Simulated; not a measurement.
**Run report: HF, geometry relaxation**

HF, computed with RKS PBE0-D4/def2-TZVP.

Figures and captions count atoms from 1; the log counts them from 0 in places.

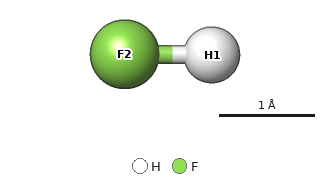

**Figure 1.** The starting structure (ball-and-stick view, seen on its broad side; atoms are numbered from 1 in the order of the input). Bond lengths as drawn: F–H 0.92 Å.

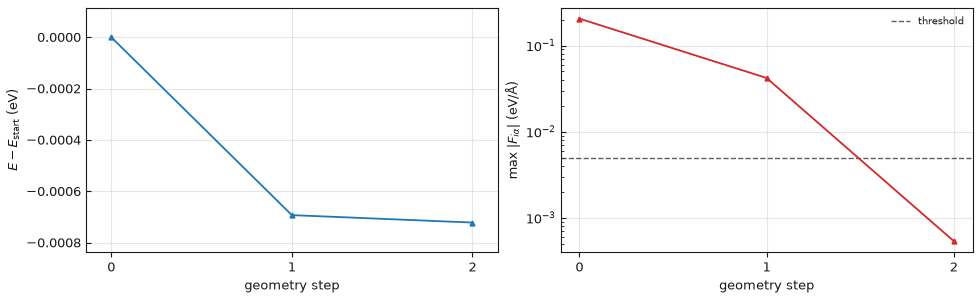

**Figure 2.** Progress of the relaxation, step by step (the first geometry is step 0 here and step 1 in the log). After 2 geometry steps the energy has fallen by 0.001 eV. Largest force component: 0.21 eV/Å at the start, 0.00053 eV/Å at the end. The atoms keep their places after the best rigid fit (all moves are under 0.005 Å). Among the contacts that change: H1–F2 0.925 → 0.920 Å. (Atoms are counted from 1 in the order of the input.)

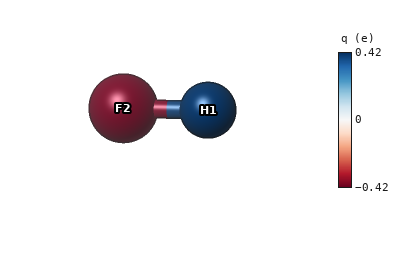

**Figure 3.** Mulliken charges, as the colour of each atom (ball-and-stick view, seen at a tilt; atoms are numbered from 1 in the order of the input). By element: H +0.40 and F −0.40 e.

The input and output of the run follow.

## Input
```yaml
crystal:
  periodic: [false, false, false]
  atoms:
    - {symbol: H, position_ang: [2.350223, -0.069367, 0.166749]}
    - {symbol: F, position_ang: [2.998664, -0.321449, 0.776284]}
basis:
  gaussian: {orbitals: def2-TZVP}
hamiltonian: {xc: pbe0, dispersion: d4}
relax: {f_tol: 0.005, max_steps: 200}
```

Command:
```bash
dft run in.yaml --threads 8 --pin off --events-out ev --progress --plain --max-ram 19148MiB
```

## What the program printed
```
Functional definition: PBE0
  name "PBE0"
  cite "Adamo & Barone, J. Chem. Phys. 110, 6158 (1999) doi:10.1063/1.478522"
  cite "Perdew, Burke & Ernzerhof, Phys. Rev. Lett. 77, 3865 (1996) doi:10.1103/PhysRevLett.77.3865"
  parent pbe
  parameter a = 0.25
  parameter kappa = 0.804
  parameter beta = 0.06672455060314922
  exchange = (1 - a)*pbe_x(kappa = kappa, mu = beta*pi^2/3) + a*exact_x
  correlation = pbe_c(beta = beta)
200 factors; their error is unknown
mean field evaluation 1: about -2730.4215 eV, gradient 3.2e1 eV
mean field evaluation 2: about -2729.1499 eV, gradient 4.5e1 eV
mean field evaluation 4: about -2731.7883 eV, gradient 1.2e-1 eV
mean field evaluation 8: about -2731.8010 eV, gradient 1.2e-2 eV
mean field -2731.80097571 eV, -100.3918341761 hartree, gradient 6.9e-6 eV, S^2 0.000000; 0 other end points of the search recorded, 0 dependent functions left out
the calculation of the forces begins
reference -2731.80098422 eV, -100.3918344889 hartree; 5, 5 occupied and 32, 32 virtual orbitals, 200 factors
relax step   1: F+E_penalty+E_count = -2731.80249061 eV  Δ(F+E_penalty+E_count) = +0.000e0 eV  max|allowed force component| = 2.052e-1 eV/Å  Δτ_max = 0.0000 Å  (21 SCF iters, accepted)
these checks for a lower state are left out or cut short: starts, cluster_reference, orbital_swaps, neighbouring_geometries, increment
200 factors; their error is unknown
mean field evaluation 16: about -2731.7890 eV, gradient 1.9e-4 eV
mean field -2731.80166997 eV, -100.3918596896 hartree, gradient 2.5e-5 eV, S^2 0.000000; 0 other end points of the search recorded, 0 dependent functions left out
the calculation of the forces begins
reference -2731.80167842 eV, -100.3918600002 hartree; 5, 5 occupied and 32, 32 virtual orbitals, 200 factors
relax step   2: F+E_penalty+E_count = -2731.80318359 eV  Δ(F+E_penalty+E_count) = -6.930e-4 eV  max|allowed force component| = 4.198e-2 eV/Å  Δτ_max = 0.0020 Å  (25 SCF iters, accepted)
these checks for a lower state are left out or cut short: starts, cluster_reference, orbital_swaps, neighbouring_geometries, increment
200 factors; their error is unknown
mean field -2731.80169997 eV, -100.3918607921 hartree, gradient 2.5e-5 eV, S^2 0.000000; 0 other end points of the search recorded, 0 dependent functions left out
the calculation of the forces begins
reference -2731.80170840 eV, -100.3918611021 hartree; 5, 5 occupied and 32, 32 virtual orbitals, 200 factors
relax step   3: F+E_penalty+E_count = -2731.80321326 eV  Δ(F+E_penalty+E_count) = -2.967e-5 eV  max|allowed force component| = 5.352e-4 eV/Å  Δτ_max = 0.0005 Å  (25 SCF iters, accepted)
200 factors; their error is unknown
mean field evaluation 32: about -2731.7890 eV, gradient 2.0e-5 eV
mean field -2731.80169997 eV, -100.3918607921 hartree, gradient 2.5e-5 eV, S^2 0.000000; 1 other end points of the search recorded, 0 dependent functions left out
the calculation of the forces begins
reference -2731.80170840 eV, -100.3918611021 hartree; 5, 5 occupied and 32, 32 virtual orbitals, 200 factors
Total energy: -2731.80322169 eV, -100.3919167145 hartree
Atom 0 at     2.351948    -0.070038     0.168370 Å, force    -0.000535     0.000208    -0.000503 eV/Å
Atom 1 at     2.996939    -0.320778     0.774663 Å, force     0.000535    -0.000208     0.000503 eV/Å
Dipole moment:    -0.280994     0.109236    -0.264134 e Å
```

## Trajectory as extended XYZ (Å, eV, eV/Å), 3 frames, from step=1 to step=3
```
2
Properties=species:S:1:pos:R:3:forces:R:3 step=1 energy=-2731.80249
H     2.3502   -0.0694    0.1667    0.2052  -0.0798   0.1929
F     2.9987   -0.3214    0.7763   -0.2052   0.0798  -0.1929
2
Properties=species:S:1:pos:R:3:forces:R:3 step=2 energy=-2731.80318
H     2.3516   -0.0699    0.1680    0.0420  -0.0163   0.0395
F     2.9973   -0.3209    0.7750   -0.0420   0.0163  -0.0395
2
Properties=species:S:1:pos:R:3:forces:R:3 step=3 energy=-2731.80321
H     2.3519   -0.0700    0.1684   -0.0005   0.0002  -0.0005
F     2.9969   -0.3208    0.7747    0.0005  -0.0002   0.0005
```

## Key numbers

- outcome: converged
- total energy: −2731.8032 eV
- mean-field energy: −2731.8017 eV
- dispersion energy: −0.0015 eV
- SCF solution under orbital rotations: stable
- largest force (length of the vector) at the end: 0.001 eV/Å
- dipole moment: 1.93 D
- hardware: 8 threads of Intel Xeon @ 2.50GHz, 180 GiB of memory available, shared host
- wall time: 0.96 s (CPU time 2.7 s)
- peak memory: 0.6 GiB
